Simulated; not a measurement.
# C2H3F2N: single points with varied inputs, part 2 of 2

Gaussian basis; the settings change from run to run.

## 7. r2SCAN0/def2-TZVPD

Set apart from the defaults: a point charge of -1.00 e beside it, D3(BJ) dispersion, the search for lower states set to light.

Input file in.yaml:

```yaml
crystal:
  periodic: [false, false, false]
  atoms:
    - {symbol: N, position_ang: [-0.469693, 0.742137, 0.960230]}
    - {symbol: C, position_ang: [-0.130121, -0.416135, 0.257177]}
    - {symbol: C, position_ang: [0.289259, -0.444488, -0.994975]}
    - {symbol: F, position_ang: [0.493334, -1.540654, -1.700312]}
    - {symbol: F, position_ang: [0.519220, 0.635833, -1.727323]}
    - {symbol: H, position_ang: [-0.124511, 0.740373, 1.908853]}
    - {symbol: H, position_ang: [-0.186084, 1.590016, 0.491035]}
    - {symbol: H, position_ang: [-0.299203, -1.364083, 0.749515]}
basis:
  gaussian: {orbitals: def2-TZVPD, point_charges: [{charge: -1.00, position_ang: [3.671, -0.167, 0.777]}]}
hamiltonian: {xc: {name: r2SCAN0}, dispersion: d3bj}
scf: {lower_state_search: light}
output: {forces: true}
```

Run with:

```
> dft run in.yaml --threads 2 --pin off --events-out ev --progress --plain --max-ram 4352MiB
```

The log of the run, shortened:

```text
Warning: the engine holds no damping parameters fitted to this dispersion correction and functional, so the run takes those fitted to r2scan0 beside the three-body term, which d3bj leaves out (hamiltonian.dispersion, under Limitations)
Functional definition: r2SCAN0
  name "r2SCAN0"
  cite "Bursch, Neugebauer, Ehlert & Grimme, J. Chem. Phys. 156, 134105 (2022) doi:10.1063/5.0086040"
  cite "Furness, Kaplan, Ning, Perdew & Sun, J. Phys. Chem. Lett. 11, 8208 (2020) doi:10.1021/acs.jpclett.0c02405"
  cite "Furness, Kaplan, Ning, Perdew & Sun, J. Phys. Chem. Lett. 11, 9248 (2020) doi:10.1021/acs.jpclett.0c03077"
  parent r2scan
[...]
1074 factors; their error is unknown
[...]
mean field -9044.12688655 eV, -332.3655327514 hartree, gradient 5.9e-5 eV, S^2 0.000000; 0 other end points of the search recorded, 0 dependent functions left out
[...]
reference -9044.12690127 eV, -332.3655332923 hartree; 20, 20 occupied and 198, 198 virtual orbitals, 1074 factors
Total energy: -9044.16249613 eV, -332.3668413794 hartree
Atom 0 at    -0.469693     0.742137     0.960230 Å, force    -0.204072     0.148288     0.065479 eV/Å
Atom 1 at    -0.130121    -0.416135     0.257177 Å, force     0.018076    -0.133953    -0.449681 eV/Å
Atom 2 at     0.289259    -0.444488    -0.994975 Å, force    -0.114400     0.132055     0.439246 eV/Å
Atom 3 at     0.493334    -1.540654    -1.700312 Å, force     0.000453     0.165352     0.048866 eV/Å
Atom 4 at     0.519220     0.635833    -1.727323 Å, force    -0.040729    -0.237494     0.087641 eV/Å
Atom 5 at    -0.124511     0.740373     1.908853 Å, force     0.176165    -0.022553    -0.283926 eV/Å
Atom 6 at    -0.186084     1.590016     0.491035 Å, force     0.141277    -0.252361     0.120184 eV/Å
Atom 7 at    -0.299203    -1.364083     0.749515 Å, force     0.137016     0.170824    -0.069695 eV/Å
Dipole moment:     0.308323     0.111771     0.485502 e Å
```

Wall time 16 s (2 threads of Intel Xeon at 2.50GHz, shared host); peak memory 0.5 GiB.

Largest force 0.473 eV/Å, dipole 2.81 D.

## 8. wPBEh/aug-pcseg-2

This run has atoms shaken by 0.03 Å, density fitting with cc-pVTZ-jkfit, high accuracy.

Input file in.yaml:

```yaml
crystal:
  periodic: [false, false, false]
  atoms:
    - {symbol: N, position_ang: [-0.482696, 0.767051, 0.950914]}
    - {symbol: C, position_ang: [-0.127351, -0.423616, 0.239758]}
    - {symbol: C, position_ang: [0.277243, -0.467603, -1.004837]}
    - {symbol: F, position_ang: [0.482299, -1.522889, -1.704603]}
    - {symbol: F, position_ang: [0.516396, 0.679316, -1.762764]}
    - {symbol: H, position_ang: [-0.110215, 0.736524, 1.920413]}
    - {symbol: H, position_ang: [-0.212960, 1.562835, 0.529397]}
    - {symbol: H, position_ang: [-0.284588, -1.360202, 0.765504]}
basis:
  gaussian: {orbitals: aug-pcseg-2, fitting: {mean_field: cc-pVTZ-jkfit}}
hamiltonian: {xc: {name: wPBEh}}
accuracy: high
output: {forces: true}
```

Launched as before.

The log of the run, shortened:

```text
Functional definition: wPBEh
  name "wPBEh"
  cite "Heyd, Scuseria & Ernzerhof, J. Chem. Phys. 118, 8207 (2003) doi:10.1063/1.1564060"
  cite "Krukau, Vydrov, Izmaylov & Scuseria, J. Chem. Phys. 125, 224106 (2006) doi:10.1063/1.2404663"
  cite "Heyd & Scuseria, J. Chem. Phys. 120, 7274 (2004) doi:10.1063/1.1668634"
  cite "Ernzerhof & Perdew, J. Chem. Phys. 109, 3313 (1998) doi:10.1063/1.476928"
  cite "Perdew, Burke & Ernzerhof, Phys. Rev. Lett. 77, 3865 (1996) doi:10.1103/PhysRevLett.77.3865"
  parent pbe
[...]
485 factors; integrals over basis functions are off by at most 7.7e-1 eV
485 factors; integrals over basis functions are off by at most 5.6e-6 eV
[...]
mean field -9040.63727707 eV, -332.2372919684 hartree, gradient 4.6e-8 eV, S^2 0.000000; 0 other end points of the search recorded, 0 dependent functions left out
[...]
reference -9040.63728445 eV, -332.2372922394 hartree; 20, 20 occupied and 279, 279 virtual orbitals, 485 factors
Total energy: -9040.63728445 eV, -332.2372922394 hartree
Atom 0 at    -0.482696     0.767051     0.950914 Å, force    -0.291634    -4.354064     2.457185 eV/Å
Atom 1 at    -0.127351    -0.423616     0.239758 Å, force    -0.517377     0.999593     1.173876 eV/Å
Atom 2 at     0.277243    -0.467603    -1.004837 Å, force     0.292486     2.731561    -0.786695 eV/Å
Atom 3 at     0.482299    -1.522889    -1.704603 Å, force     0.272204    -1.099621    -0.845730 eV/Å
Atom 4 at     0.516396     0.679316    -1.762764 Å, force    -0.403777    -1.746588     1.162559 eV/Å
Atom 5 at    -0.110215     0.736524     1.920413 Å, force    -0.498325     0.087985    -1.148228 eV/Å
Atom 6 at    -0.212960     1.562835     0.529397 Å, force     1.134205     3.229309    -1.855213 eV/Å
Atom 7 at    -0.284588    -1.360202     0.765504 Å, force     0.012218     0.151825    -0.157754 eV/Å
Dipole moment:     0.095897     0.010535     0.442587 e Å
```

Wall time 29 s (2 threads of Intel Xeon at 2.50GHz, shared host); peak memory 0.8 GiB.

Largest force 5.008 eV/Å, dipole 2.18 D.

## 9. B97/cc-pVDZ

Options: atoms shaken by 0.03 Å, the search for lower states set to full.

Input file in.yaml:

```yaml
crystal:
  periodic: [false, false, false]
  atoms:
    - {symbol: N, position_ang: [-0.478001, 0.765397, 0.943799]}
    - {symbol: C, position_ang: [-0.165024, -0.417524, 0.292941]}
    - {symbol: C, position_ang: [0.248335, -0.498753, -0.983676]}
    - {symbol: F, position_ang: [0.465124, -1.491659, -1.712357]}
    - {symbol: F, position_ang: [0.519832, 0.624406, -1.793379]}
    - {symbol: H, position_ang: [-0.111534, 0.731181, 1.883726]}
    - {symbol: H, position_ang: [-0.203072, 1.595869, 0.532902]}
    - {symbol: H, position_ang: [-0.354569, -1.345671, 0.722602]}
basis:
  gaussian: {orbitals: cc-pVDZ}
hamiltonian: {xc: {name: B97}}
scf: {lower_state_search: full}
output: {forces: true}
```

The command is unchanged.

The log of the run, shortened:

```text
Functional definition: B97
  name "B97"
  cite "Becke, J. Chem. Phys. 107, 8554 (1997) doi:10.1063/1.475007"
[...]
      + integral(e_c_pw_opposite_spin*poly(b97_u_opposite, cos0, cos1, cos2))
786 factors; integrals over basis functions are off by at most 1.3e-3 eV
[...]
mean field -9042.50971829 eV, -332.3061029138 hartree, gradient 1.2e-5 eV, S^2 0.000000; 0 other end points of the search recorded, 0 dependent functions left out
[...]
reference -9042.50973285 eV, -332.3061034490 hartree; 20, 20 occupied and 65, 65 virtual orbitals, 786 factors
Total energy: -9042.50973285 eV, -332.3061034490 hartree
Atom 0 at    -0.478001     0.765397     0.943799 Å, force    -1.184421    -1.903418     1.982132 eV/Å
Atom 1 at    -0.165024    -0.417524     0.292941 Å, force     0.791500     1.206083    -2.798065 eV/Å
Atom 2 at     0.248335    -0.498753    -0.983676 Å, force     0.021849     4.774340     0.661581 eV/Å
Atom 3 at     0.465124    -1.491659    -1.712357 Å, force     0.418428    -3.800336    -1.705989 eV/Å
Atom 4 at     0.519832     0.624406    -1.793379 Å, force    -0.487912    -0.787486     1.508043 eV/Å
Atom 5 at    -0.111534     0.731181     1.883726 Å, force     0.035087     0.204979     0.530307 eV/Å
Atom 6 at    -0.203072     1.595869     0.532902 Å, force     0.880676     2.017849    -1.517741 eV/Å
Atom 7 at    -0.354569    -1.345671     0.722602 Å, force    -0.475209    -1.712010     1.339731 eV/Å
Dipole moment:     0.080900     0.014434     0.441289 e Å
```

It took 7.5 s on 2 threads of Intel Xeon at 2.50GHz, shared host.

Largest force 4.820 eV/Å, dipole 2.16 D.

## 10. BLYP/cc-pVDZ

Options: atoms shaken by 0.15 Å, density fitting with def2-universal-jkfit, D3(BJ) dispersion.

Input file in.yaml:

```yaml
crystal:
  periodic: [false, false, false]
  atoms:
    - {symbol: N, position_ang: [-0.361101, 0.548662, 1.071191]}
    - {symbol: C, position_ang: [-0.096397, -0.206749, 0.266570]}
    - {symbol: C, position_ang: [0.350900, -0.590611, -0.837060]}
    - {symbol: F, position_ang: [0.471155, -1.346836, -1.716958]}
    - {symbol: F, position_ang: [0.538566, 0.618433, -1.513044]}
    - {symbol: H, position_ang: [-0.181165, 0.641799, 2.061367]}
    - {symbol: H, position_ang: [-0.400611, 1.822658, 0.703678]}
    - {symbol: H, position_ang: [-0.108640, -1.270752, 0.701697]}
basis:
  gaussian: {orbitals: cc-pVDZ, fitting: {mean_field: def2-universal-jkfit}}
hamiltonian: {xc: {name: BLYP}, dispersion: d3bj}
output: {forces: true}
```

Launched as before.

The log of the run, shortened:

```text
Functional definition: BLYP
  name "BLYP"
  cite "Becke, Phys. Rev. A 38, 3098 (1988) doi:10.1103/PhysRevA.38.3098"
  cite "Lee, Yang & Parr, Phys. Rev. B 37, 785 (1988) doi:10.1103/PhysRevB.37.785"
[...]
435 factors; integrals over basis functions are off by at most 3.7e-1 eV
[...]
mean field -9037.39276263 eV, -332.1180582618 hartree, gradient 1.6e-5 eV, S^2 0.000000; 0 other end points of the search recorded, 0 dependent functions left out
[...]
reference -9037.39300812 eV, -332.1180672834 hartree; 20, 20 occupied and 65, 65 virtual orbitals, 435 factors
Total energy: -9037.65188600 eV, -332.1275808698 hartree
Atom 0 at    -0.361101     0.548662     1.071191 Å, force    -5.617211    20.375520    12.180292 eV/Å
Atom 1 at    -0.096397    -0.206749     0.266570 Å, force     2.708149   -18.813751    -5.601891 eV/Å
Atom 2 at     0.350900    -0.590611    -0.837060 Å, force     1.565710    10.910006     0.702110 eV/Å
Atom 3 at     0.471155    -1.346836    -1.716958 Å, force     0.677048   -11.006948    -7.281971 eV/Å
Atom 4 at     0.538566     0.618433    -1.513044 Å, force     0.886570     3.634016    -2.168626 eV/Å
Atom 5 at    -0.181165     0.641799     2.061367 Å, force     0.388389    -0.721780     0.273844 eV/Å
Atom 6 at    -0.400611     1.822658     0.703678 Å, force     0.233044    -3.944548     0.922159 eV/Å
Atom 7 at    -0.108640    -1.270752     0.701697 Å, force    -0.841700    -0.432515     0.974082 eV/Å
Dipole moment:    -0.068655    -0.007362     0.576153 e Å
```

Run time: 2.1 s. Hardware: 2 threads of Intel Xeon at 2.50GHz, shared host.

Largest force 24.394 eV/Å, dipole 2.79 D.

## 11. All runs side by side

```csv
level,charge,multiplicity,geometry,functions,energy (eV),time
B97M-V/ANO-RCC-VTZP,0,3,relaxed,192,-9049.573,1.8 min
B2GP-PLYP/def2-SVPD,0,1,"shaken, point charge",130,-9029.409,18 s
BLYP/x2c-TZVPPall,0,1,shaken,197,-9054.444,5 s
CCSD(T)/cc-pVDZ,0,1,relaxed,85,-9024.204,9.5 s
RPBE/cc-pVTZ-DK,1,2,relaxed,192,-9046.703,9.1 s
r2SCAN0/def2-TZVPD,0,1,"relaxed, point charge",218,-9044.162,16 s
wPBEh/aug-pcseg-2,0,1,shaken,299,-9040.637,29 s
B97/cc-pVDZ,0,1,shaken,85,-9042.510,7.5 s
BLYP/cc-pVDZ,0,1,shaken,85,-9037.652,2.1 s
```

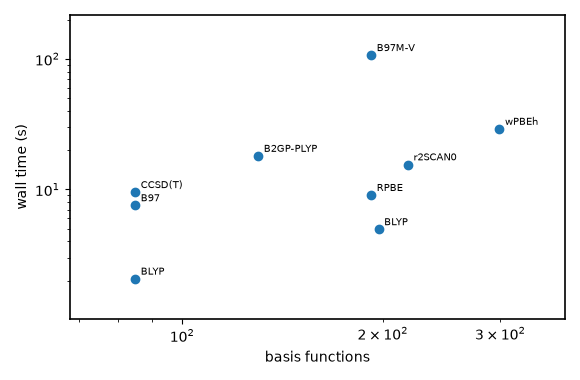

Wall time against the number of basis functions (shared host).

## 12. What came out

The summary covers parts 1 to 2.

```
quantity                         value
    runs                             9
quickest           BLYP/cc-pVDZ, 2.1 s
 slowest  B97M-V/ANO-RCC-VTZP, 1.8 min
```

In words: The runs differ in state or geometry as well as level, so their energies can't be set against each other. Run time spans a factor of 52, from BLYP/cc-pVDZ to B97M-V/ANO-RCC-VTZP. The jobs differ in tasks and options as well as level.
